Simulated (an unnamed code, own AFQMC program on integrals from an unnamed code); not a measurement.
# CHSi+ (singlet): AFQMC on the coupled-cluster ladder, cc-pVDZ

Aim: compute CHSi+ (singlet) with auxiliary-field quantum Monte Carlo on the same integrals as coupled cluster, and set the energies side by side.

Program: unnamed code, Gaussian basis, and an in-house AFQMC program on its integrals; all values are calculated. Level of theory: cc-pVDZ, frozen cores. These are calculated values, not measurements.

To be run: PBE (unrestricted); CCSD(T) on RHF; r2SCAN (unrestricted); PBE0 (unrestricted); CCSDT(Q) on RHF; B3LYP (unrestricted); CCSDTQ on RHF; wB97M-V (unrestricted); CCSD(T) on RHF; B2PLYP (unrestricted); CCSD(T) on RHF; PBE (unrestricted); r2SCAN (unrestricted); PBE0 (unrestricted); B3LYP (unrestricted); wB97M-V (unrestricted); B2PLYP (unrestricted); Phaseless AFQMC, CISD trial on RHF; Phaseless AFQMC, CISD trial on RHF; UHF; CCSD(T) on UHF; CCSDT(Q) on UHF; CCSDTQ on UHF; Phaseless AFQMC, CISD trial on UHF; Phaseless AFQMC, CISD trial on UHF.

5 further runs of the same task are left out: 5 that didn't finish.

## Step 1: The geometry

The geometry is a PBE0/def2-TZVP stationary point (not a proven minimum) of the parent state, kept for this charge and spin.

3 atoms, charge 1, spin multiplicity 1.

Atoms are counted from 1 here; the program's logs count them from 0.

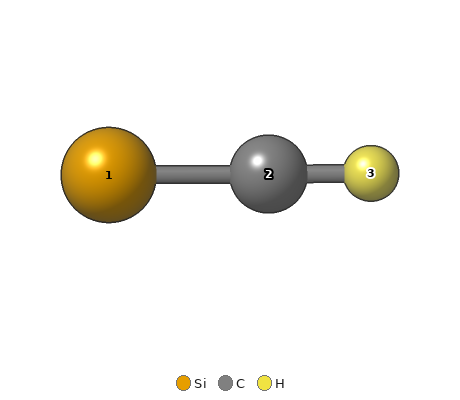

The geometry (silicon amber, carbon grey, hydrogen yellow); atoms are numbered from 1 in the order of the file.

## Step 2: PBE (unrestricted)

Contents of in.yaml:

```yaml
crystal:
  periodic: [false, false, false]
  atoms:
    - {symbol: Si, position_ang: [0.000000, 0.000000, 1.481442]}
    - {symbol: C, position_ang: [0.000000, 0.000000, -0.201009]}
    - {symbol: H, position_ang: [0.000000, 0.000000, -1.280432]}
basis:
  gaussian: {orbitals: cc-pVDZ}
total_charge: 1
magnetization: {spin_polarized: true, initial_magnetization: 0}
hamiltonian: {xc: {name: PBE}}
output: {orbitals: {seedname: orbitals}}
```

Launch:

```console
dft run in.yaml --threads 1 --pin off --events-out ev --progress --plain --max-ram 8192MiB --backend cpu
```

The log of the run (excerpt; [...] marks lines left out):

```text
Functional definition: PBE
  name "PBE"
  cite "Perdew, Burke & Ernzerhof, Phys. Rev. Lett. 77, 3865 (1996) doi:10.1103/PhysRevLett.77.3865"
  parent pbe
[...]
362 factors; integrals over basis functions are off by at most 9.4e-4 eV
[...]
mean field -8911.79544472 eV, -327.5024419615 hartree, gradient 1.1e-5 eV, S^2 1.003446; 13 other end points of the search recorded, 0 dependent functions left out
reference -8911.79547075 eV, -327.5024429181 hartree; 10, 10 occupied and 27, 27 virtual orbitals, 362 factors
Total energy: -8911.79547075 eV, -327.5024429181 hartree
```

Run time: 3.4 s. Hardware: 1 thread of AMD EPYC 7R13 (Zen 3), shared host; peak memory 1.6 GiB.

From the report: ⟨S²⟩ of the determinant 1.003 (pure singlet: 0.00). The determinant is far from a pure spin state, so its energy mixes those of several spin states (harmless only where they are near-degenerate, as at dissociation).

## Step 3: CCSD(T) on RHF

Edit in.yaml of step 2 so:

```diff
@@ -9,4 +9,3 @@
 total_charge: 1
-magnetization: {spin_polarized: true, initial_magnetization: 0}
-hamiltonian: {xc: {name: PBE}}
-output: {orbitals: {seedname: orbitals}}
+magnetization: {spin_polarized: false}
+correlation: {method: ccsd_t, electrons: outside_noble_gas, hamiltonian_folder: ham}
```

Launch:

```console
dft run in.yaml --threads 1 --pin off --events-out ev --progress --plain --max-ram 24576MiB --backend cuda --devices 0, --max-vram 18GiB
```

The log of the run (excerpt; [...] marks lines left out):

```text
Functional definition: HF
  name "HF"
  cite "Fock, Z. Phys. 61, 126 (1930) doi:10.1007/BF01340294"
  parent pbe
[...]
362 factors; integrals over basis functions are off by at most 9.4e-4 eV
[...]
mean field -8895.76256268 eV, -326.9132444139 hartree, gradient 1.0e-6 eV, S^2 0.000000; 7 other end points of the search recorded, 0 dependent functions left out; unrestricted orbitals would lower it
[...]
reference -8895.76256268 eV, -326.9132444139 hartree; 4, 4 occupied and 27, 27 virtual orbitals, 362 factors
second order -4.13673139 eV of doubles, -0.00000000 eV of singles
cycle   1  -5.18716129 eV  change   -9.0e-4 eV  update   5.4e-3
[...]
cycle  11  -5.19949822 eV  change   -3.3e-6 eV  update   1.6e-6
perturbative correction -0.19366079 eV, -0.0071169028 hartree
Total energy: -8901.15572169 eV, -327.1114393520 hartree
```

Run time: 7.5 s. Hardware: 1 × NVIDIA H100 80GB HBM3 with 1 thread of AMD EPYC 7R13 (Zen 3), shared host; peak host memory 1.6 GiB.

From the report: correlation -5.3932 eV; T1 0.017; largest double amplitude 0.17.

This run also writes the integrals to the folder ham.

## Step 4: r2SCAN (unrestricted)

Edit in.yaml of step 3 so:

```diff
@@ -9,3 +9,3 @@
 total_charge: 1
-magnetization: {spin_polarized: false}
-correlation: {method: ccsd_t, electrons: outside_noble_gas, hamiltonian_folder: ham}
+magnetization: {spin_polarized: true, initial_magnetization: 0}
+hamiltonian: {xc: {name: r2SCAN}}
```

Launch:

```console
dft run in.yaml --threads 1 --pin off --events-out ev --progress --plain --max-ram 8192MiB --backend cpu
```

The log of the run (excerpt; [...] marks lines left out):

```text
Functional definition: r2SCAN
  name "r2SCAN"
  cite "Furness, Kaplan, Ning, Perdew & Sun, J. Phys. Chem. Lett. 11, 8208 (2020) doi:10.1021/acs.jpclett.0c02405"
  cite "Furness, Kaplan, Ning, Perdew & Sun, J. Phys. Chem. Lett. 11, 9248 (2020) doi:10.1021/acs.jpclett.0c03077"
  parent r2scan
[...]
362 factors; integrals over basis functions are off by at most 9.4e-4 eV
[...]
mean field -8915.95745243 eV, -327.6553929239 hartree, gradient 2.5e-5 eV, S^2 1.006858; 10 other end points of the search recorded, 0 dependent functions left out
reference -8915.95746069 eV, -327.6553932272 hartree; 10, 10 occupied and 27, 27 virtual orbitals, 362 factors
Total energy: -8915.95746069 eV, -327.6553932272 hartree
```

Wall time 6 s (1 thread of AMD EPYC 7R13 (Zen 3), shared host); peak memory 1.6 GiB.

From the report: ⟨S²⟩ of the determinant 1.007 (pure singlet: 0.00). The determinant is far from a pure spin state, so its energy mixes those of several spin states (harmless only where they are near-degenerate, as at dissociation).

## Step 5: PBE0 (unrestricted)

Edit in.yaml of step 4 so:

```diff
@@ -10,2 +10,3 @@
 magnetization: {spin_polarized: true, initial_magnetization: 0}
-hamiltonian: {xc: {name: r2SCAN}}
+hamiltonian: {xc: {name: PBE0}}
+output: {orbitals: {seedname: orbitals}}
```

Launched as before.

The log of the run (excerpt; [...] marks lines left out):

```text
Functional definition: PBE0
  name "PBE0"
  cite "Adamo & Barone, J. Chem. Phys. 110, 6158 (1999) doi:10.1063/1.478522"
  cite "Perdew, Burke & Ernzerhof, Phys. Rev. Lett. 77, 3865 (1996) doi:10.1103/PhysRevLett.77.3865"
  parent pbe
[...]
362 factors; integrals over basis functions are off by at most 9.4e-4 eV
[...]
mean field -8912.68677485 eV, -327.5351977396 hartree, gradient 1.3e-5 eV, S^2 1.004094; 11 other end points of the search recorded, 0 dependent functions left out
reference -8912.68679374 eV, -327.5351984338 hartree; 10, 10 occupied and 27, 27 virtual orbitals, 362 factors
Total energy: -8912.68679374 eV, -327.5351984338 hartree
```

Wall time 3.5 s (1 thread of AMD EPYC 7R13 (Zen 3), shared host); peak memory 1.6 GiB.

From the report: ⟨S²⟩ of the determinant 1.004 (pure singlet: 0.00). The determinant is far from a pure spin state, so its energy mixes those of several spin states (harmless only where they are near-degenerate, as at dissociation).

## Step 6: CCSDT(Q) on RHF

Edit in.yaml of step 5 so:

```diff
@@ -9,4 +9,3 @@
 total_charge: 1
-magnetization: {spin_polarized: true, initial_magnetization: 0}
-hamiltonian: {xc: {name: PBE0}}
-output: {orbitals: {seedname: orbitals}}
+magnetization: {spin_polarized: false}
+correlation: {method: ccsdt_q, electrons: outside_noble_gas}
```

Launch:

```console
dft run in.yaml --threads 1 --pin off --events-out ev --progress --plain --max-ram 24576MiB --backend cuda --devices 0, --max-vram 18GiB
```

The log of the run (excerpt; [...] marks lines left out):

```text
Functional definition: HF
  name "HF"
  cite "Fock, Z. Phys. 61, 126 (1930) doi:10.1007/BF01340294"
  parent pbe
[...]
660 factors; integrals over basis functions are off by at most 1.5e-7 eV
[...]
mean field -8895.76259562 eV, -326.9132456245 hartree, gradient 1.0e-6 eV, S^2 0.000000; 6 other end points of the search recorded, 0 dependent functions left out; unrestricted orbitals would lower it
[...]
reference -8895.76259562 eV, -326.9132456245 hartree; 4, 4 occupied and 27, 27 virtual orbitals, 660 factors
second order -4.13676345 eV of doubles, -0.00000000 eV of singles
cycle   1  -4.81448519 eV  change   -6.8e-1 eV  update   8.4e-2
[...]
cycle  25  -5.57503705 eV  change   -4.1e-7 eV  update   2.6e-7
perturbative correction -0.07041522 eV, -0.0025877116 hartree
WARN: these amplitudes may be one of several solutions (largest doubles amplitude 0.76, level shift 0.00 eV)
Total energy: -8901.40804789 eV, -327.1207121689 hartree
```

Wall time 7 s (1 × NVIDIA H100 80GB HBM3 with 1 thread of AMD EPYC 7R13 (Zen 3), shared host); peak host memory 1.6 GiB.

From the report: correlation -5.6455 eV; T1 0.015; largest double amplitude 0.76. The report flags that the cluster equations may have other roots.

## Step 7: B3LYP (unrestricted)

Edit in.yaml of step 6 so:

```diff
@@ -9,3 +9,3 @@
 total_charge: 1
-magnetization: {spin_polarized: false}
-correlation: {method: ccsdt_q, electrons: outside_noble_gas}
+magnetization: {spin_polarized: true, initial_magnetization: 0}
+hamiltonian: {xc: {name: B3LYP}}
```

Launch:

```console
dft run in.yaml --threads 1 --pin off --events-out ev --progress --plain --max-ram 8192MiB --backend cpu
```

The log of the run (excerpt; [...] marks lines left out):

```text
Functional definition: B3LYP
  name "B3LYP"
  cite "Stephens, Devlin, Chabalowski & Frisch, J. Phys. Chem. 98, 11623 (1994) doi:10.1021/j100096a001"
  cite "Becke, Phys. Rev. A 38, 3098 (1988) doi:10.1103/PhysRevA.38.3098"
  cite "Lee, Yang & Parr, Phys. Rev. B 37, 785 (1988) doi:10.1103/PhysRevB.37.785"
  cite "Vosko, Wilk & Nusair, Can. J. Phys. 58, 1200 (1980) doi:10.1139/p80-159"
[...]
362 factors; integrals over basis functions are off by at most 9.4e-4 eV
[...]
mean field -8917.97539921 eV, -327.7295511003 hartree, gradient 2.7e-5 eV, S^2 1.002997; 11 other end points of the search recorded, 0 dependent functions left out
reference -8917.97557483 eV, -327.7295575539 hartree; 10, 10 occupied and 27, 27 virtual orbitals, 362 factors
Total energy: -8917.97557483 eV, -327.7295575539 hartree
```

Run time: 3.5 s. Hardware: 1 thread of AMD EPYC 7R13 (Zen 3), shared host; peak memory 1.6 GiB.

From the report: ⟨S²⟩ of the determinant 1.003 (pure singlet: 0.00). The determinant is far from a pure spin state, so its energy mixes those of several spin states (harmless only where they are near-degenerate, as at dissociation).

## Step 8: CCSDTQ on RHF

Edit in.yaml of step 7 so:

```diff
@@ -9,3 +9,3 @@
 total_charge: 1
-magnetization: {spin_polarized: true, initial_magnetization: 0}
-hamiltonian: {xc: {name: B3LYP}}
+magnetization: {spin_polarized: false}
+correlation: {method: ccsdtq, electrons: outside_noble_gas}
```

Launch:

```console
dft run in.yaml --threads 1 --pin off --events-out ev --progress --plain --max-ram 24576MiB --backend cuda --devices 0, --max-vram 18GiB
```

The log of the run (excerpt; [...] marks lines left out):

```text
Functional definition: HF
  name "HF"
  cite "Fock, Z. Phys. 61, 126 (1930) doi:10.1007/BF01340294"
  parent pbe
[...]
660 factors; integrals over basis functions are off by at most 1.5e-7 eV
[...]
mean field -8895.76259562 eV, -326.9132456245 hartree, gradient 1.0e-6 eV, S^2 0.000000; 6 other end points of the search recorded, 0 dependent functions left out; unrestricted orbitals would lower it
[...]
reference -8895.76259562 eV, -326.9132456245 hartree; 4, 4 occupied and 27, 27 virtual orbitals, 660 factors
second order -4.13676345 eV of doubles, -0.00000000 eV of singles
cycle   1  -4.81448519 eV  change   -6.8e-1 eV  update   8.4e-2
[...]
cycle  30  -5.63554090 eV  change   -4.8e-7 eV  update   2.1e-7
WARN: these amplitudes may be one of several solutions (largest doubles amplitude 0.90, level shift 0.00 eV)
Total energy: -8901.39813651 eV, -327.1203479325 hartree
```

Run time: 8.5 s. Hardware: 1 × NVIDIA H100 80GB HBM3 with 1 thread of AMD EPYC 7R13 (Zen 3), shared host; peak host memory 1.6 GiB.

From the report: correlation -5.6355 eV; T1 0.015; largest double amplitude 0.90. The report flags that the cluster equations may have other roots.

## Step 9: wB97M-V (unrestricted)

Edit in.yaml of step 8 so:

```diff
@@ -9,3 +9,4 @@
 total_charge: 1
-magnetization: {spin_polarized: false}
-correlation: {method: ccsdtq, electrons: outside_noble_gas}
+magnetization: {spin_polarized: true, initial_magnetization: 0}
+hamiltonian: {xc: {name: wB97M-V}}
+output: {orbitals: {seedname: orbitals}}
```

Launch:

```console
dft run in.yaml --threads 1 --pin off --events-out ev --progress --plain --max-ram 8192MiB --backend cpu
```

The log of the run (excerpt; [...] marks lines left out):

```text
Functional definition: wB97M-V
  name "wB97M-V"
  cite "Mardirossian & Head-Gordon, J. Chem. Phys. 144, 214110 (2016) doi:10.1063/1.4952647"
  cite "Becke, J. Chem. Phys. 107, 8554 (1997) doi:10.1063/1.475007"
  cite "Vydrov & Van Voorhis, J. Chem. Phys. 133, 244103 (2010) doi:10.1063/1.3521275"
  # Of w^i u^j: cxij and so on, Table III.
[...]
  gx(w, u) = 1 - cx + cx01*u + cx10*w
[...]
362 factors; integrals over basis functions are off by at most 9.4e-4 eV
122 factors; integrals over basis functions are off by at most 1.6e-5 eV
[...]
mean field -8916.50484155 eV, -327.6755091028 hartree, gradient 8.0e-6 eV, S^2 1.001412; 6 other end points of the search recorded, 0 dependent functions left out
reference -8916.50487029 eV, -327.6755101593 hartree; 10, 10 occupied and 27, 27 virtual orbitals, 362 factors
Total energy: -8916.50487029 eV, -327.6755101593 hartree
```

Run time: 8.5 s. Hardware: 1 thread of AMD EPYC 7R13 (Zen 3), shared host; peak memory 1.6 GiB.

From the report: ⟨S²⟩ of the determinant 1.001 (pure singlet: 0.00). The determinant is far from a pure spin state, so its energy mixes those of several spin states (harmless only where they are near-degenerate, as at dissociation).

## Step 10: CCSD(T) on RHF

Contents of in.yaml:

```yaml
crystal:
  periodic: [false, false, false]
  atoms:
    - {symbol: Si, position_ang: [0.000000, 0.000000, 1.481442]}
    - {symbol: C, position_ang: [0.000000, 0.000000, -0.201009]}
    - {symbol: H, position_ang: [0.000000, 0.000000, -1.280432]}
basis:
  gaussian: {orbitals: def2-TZVPP}
total_charge: 1
magnetization: {spin_polarized: false}
correlation: {method: ccsd_t, electrons: outside_noble_gas}
```

Launch:

```console
dft run in.yaml --threads 1 --pin off --events-out ev --progress --plain --max-ram 24576MiB --backend cuda --devices 0, --max-vram 18GiB
```

The log of the run (excerpt; [...] marks lines left out):

```text
Functional definition: HF
  name "HF"
  cite "Fock, Z. Phys. 61, 126 (1930) doi:10.1007/BF01340294"
  parent pbe
[...]
518 factors; integrals over basis functions are off by at most 1.1e-3 eV
[...]
mean field -8896.31030942 eV, -326.9333737354 hartree, gradient 3.9e-6 eV, S^2 0.000000; 7 other end points of the search recorded, 0 dependent functions left out; unrestricted orbitals would lower it
[...]
reference -8896.31030942 eV, -326.9333737354 hartree; 4, 4 occupied and 77, 77 virtual orbitals, 518 factors
second order -5.08970824 eV of doubles, -0.00000000 eV of singles
cycle   1  -6.05460477 eV  change   -3.5e-1 eV  update   2.3e-2
[...]
cycle  12  -6.07806581 eV  change   -4.3e-6 eV  update   4.2e-6
perturbative correction -0.27009623 eV, -0.0099258533 hartree
Total energy: -8902.65847146 eV, -327.1666643873 hartree
```

Run time: 6 s. Hardware: 1 × NVIDIA H100 80GB HBM3 with 1 thread of AMD EPYC 7R13 (Zen 3), shared host; peak host memory 1.6 GiB.

From the report: correlation -6.3482 eV; T1 0.016; largest double amplitude 0.15.

## Step 11: B2PLYP (unrestricted)

Contents of in.yaml:

```yaml
crystal:
  periodic: [false, false, false]
  atoms:
    - {symbol: Si, position_ang: [0.000000, 0.000000, 1.481442]}
    - {symbol: C, position_ang: [0.000000, 0.000000, -0.201009]}
    - {symbol: H, position_ang: [0.000000, 0.000000, -1.280432]}
basis:
  gaussian: {orbitals: cc-pVDZ}
total_charge: 1
magnetization: {spin_polarized: true, initial_magnetization: 0}
hamiltonian: {xc: {name: B2PLYP}}
correlation: {electrons: outside_noble_gas}
```

Launch:

```console
dft run in.yaml --threads 1 --pin off --events-out ev --progress --plain --max-ram 8192MiB --backend cpu
```

The log of the run (excerpt; [...] marks lines left out):

```text
Functional definition: B2PLYP
  name "B2PLYP"
  cite "Grimme, J. Chem. Phys. 124, 034108 (2006) doi:10.1063/1.2148954"
  cite "Becke, Phys. Rev. A 38, 3098 (1988) doi:10.1103/PhysRevA.38.3098"
  cite "Lee, Yang & Parr, Phys. Rev. B 37, 785 (1988) doi:10.1103/PhysRevB.37.785"
[...]
362 factors; integrals over basis functions are off by at most 9.4e-4 eV
[...]
mean field -8911.67014651 eV, -327.4978373374 hartree, gradient 9.8e-7 eV, S^2 1.004565; 13 other end points of the search recorded, 0 dependent functions left out
6 core orbitals not correlated: weight in the atoms' cores, before any rotation towards them, 1.000 or more for the frozen orbitals, at most 0.000 for the correlated occupied ones
reference -8911.67025549 eV, -327.4978413421 hartree; 4, 4 occupied and 27, 27 virtual orbitals, 362 factors
second order -4.76092912 eV of doubles, -0.00000000 eV of singles
Total energy: -8912.95570635 eV, -327.5450807899 hartree
```

Run time: 4.8 s. Hardware: 1 thread of AMD EPYC 7R13 (Zen 3), shared host; peak memory 1.6 GiB.

From the report: ⟨S²⟩ of the determinant 1.005 (pure singlet: 0.00). The determinant is far from a pure spin state, so its energy mixes those of several spin states (harmless only where they are near-degenerate, as at dissociation).

## Step 12: CCSD(T) on RHF

Contents of in.yaml:

```yaml
crystal:
  periodic: [false, false, false]
  atoms:
    - {symbol: Si, position_ang: [0.000000, 0.000000, 1.481442]}
    - {symbol: C, position_ang: [0.000000, 0.000000, -0.201009]}
    - {symbol: H, position_ang: [0.000000, 0.000000, -1.280432]}
basis:
  gaussian: {orbitals: "def2-QZVPP.json"}
total_charge: 1
magnetization: {spin_polarized: false}
correlation: {method: ccsd_t, electrons: outside_noble_gas}
```

Launch:

```console
dft run in.yaml --threads 1 --pin off --events-out ev --progress --plain --max-ram 24576MiB --backend cuda --devices 0, --max-vram 18GiB
```

The log of the run (excerpt; [...] marks lines left out):

```text
Functional definition: HF
  name "HF"
  cite "Fock, Z. Phys. 61, 126 (1930) doi:10.1007/BF01340294"
  parent pbe
[...]
928 factors; integrals over basis functions are off by at most 1.3e-3 eV
[...]
mean field -8896.58152801 eV, -326.9433408346 hartree, gradient 1.9e-6 eV, S^2 0.000000; 6 other end points of the search recorded, 0 dependent functions left out; unrestricted orbitals would lower it
[...]
reference -8896.58152801 eV, -326.9433408346 hartree; 4, 4 occupied and 147, 147 virtual orbitals, 928 factors
second order -5.47489383 eV of doubles, -0.00000000 eV of singles
cycle   1  -6.33399603 eV  change   -4.8e-1 eV  update   2.7e-2
[...]
cycle  12  -6.36893763 eV  change   -1.7e-6 eV  update   3.9e-6
perturbative correction -0.29345366 eV, -0.0107842229 hartree
Total energy: -8903.24391929 eV, -327.1881791984 hartree
```

It took 6.5 s on 1 × NVIDIA H100 80GB HBM3 with 1 thread of AMD EPYC 7R13 (Zen 3), shared host; peak host memory 1.6 GiB.

From the report: correlation -6.6624 eV; T1 0.016; largest double amplitude 0.15.

## Step 13: PBE (unrestricted)

Contents of in.yaml:

```yaml
crystal:
  periodic: [false, false, false]
  atoms:
    - {symbol: Si, position_ang: [0.000000, 0.000000, 1.481442]}
    - {symbol: C, position_ang: [0.000000, 0.000000, -0.201009]}
    - {symbol: H, position_ang: [0.000000, 0.000000, -1.280432]}
basis:
  gaussian: {orbitals: def2-TZVP}
total_charge: 1
magnetization: {spin_polarized: true, initial_magnetization: 0}
hamiltonian: {xc: {name: PBE}}
output: {orbitals: {seedname: orbitals}}
```

Launch:

```console
dft run in.yaml --threads 1 --pin off --events-out ev --progress --plain --max-ram 8192MiB --backend cpu
```

The log of the run (excerpt; [...] marks lines left out):

```text
Functional definition: PBE
  name "PBE"
  cite "Perdew, Burke & Ernzerhof, Phys. Rev. Lett. 77, 3865 (1996) doi:10.1103/PhysRevLett.77.3865"
  parent pbe
[...]
476 factors; their error is unknown
[...]
mean field -8912.42105454 eV, -327.5254326984 hartree, gradient 1.5e-5 eV, S^2 1.004738; 13 other end points of the search recorded, 0 dependent functions left out
reference -8912.42108488 eV, -327.5254338135 hartree; 10, 10 occupied and 64, 64 virtual orbitals, 476 factors
Total energy: -8912.42108488 eV, -327.5254338135 hartree
```

Run time: 6.5 s. Hardware: 1 thread of AMD EPYC 7R13 (Zen 3), shared host; peak memory 1.6 GiB.

From the report: ⟨S²⟩ of the determinant 1.005 (pure singlet: 0.00). The determinant is far from a pure spin state, so its energy mixes those of several spin states (harmless only where they are near-degenerate, as at dissociation).

## Step 14: r2SCAN (unrestricted)

Edit in.yaml of step 13 so:

```diff
@@ -10,3 +10,2 @@
 magnetization: {spin_polarized: true, initial_magnetization: 0}
-hamiltonian: {xc: {name: PBE}}
-output: {orbitals: {seedname: orbitals}}
+hamiltonian: {xc: {name: r2SCAN}}
```

Launched as before.

The log of the run (excerpt; [...] marks lines left out):

```text
Functional definition: r2SCAN
  name "r2SCAN"
  cite "Furness, Kaplan, Ning, Perdew & Sun, J. Phys. Chem. Lett. 11, 8208 (2020) doi:10.1021/acs.jpclett.0c02405"
  cite "Furness, Kaplan, Ning, Perdew & Sun, J. Phys. Chem. Lett. 11, 9248 (2020) doi:10.1021/acs.jpclett.0c03077"
  parent r2scan
[...]
476 factors; their error is unknown
[...]
mean field -8916.57103115 eV, -327.6779415258 hartree, gradient 6.2e-5 eV, S^2 1.009727; 5 other end points of the search recorded, 0 dependent functions left out
reference -8916.57104203 eV, -327.6779419255 hartree; 10, 10 occupied and 64, 64 virtual orbitals, 476 factors
Total energy: -8916.57104203 eV, -327.6779419255 hartree
```

It took 6 s on 1 thread of AMD EPYC 7R13 (Zen 3), shared host; peak memory 1.6 GiB.

From the report: ⟨S²⟩ of the determinant 1.010 (pure singlet: 0.00). The determinant is far from a pure spin state, so its energy mixes those of several spin states (harmless only where they are near-degenerate, as at dissociation).

(Continued in part 2 of 3.)
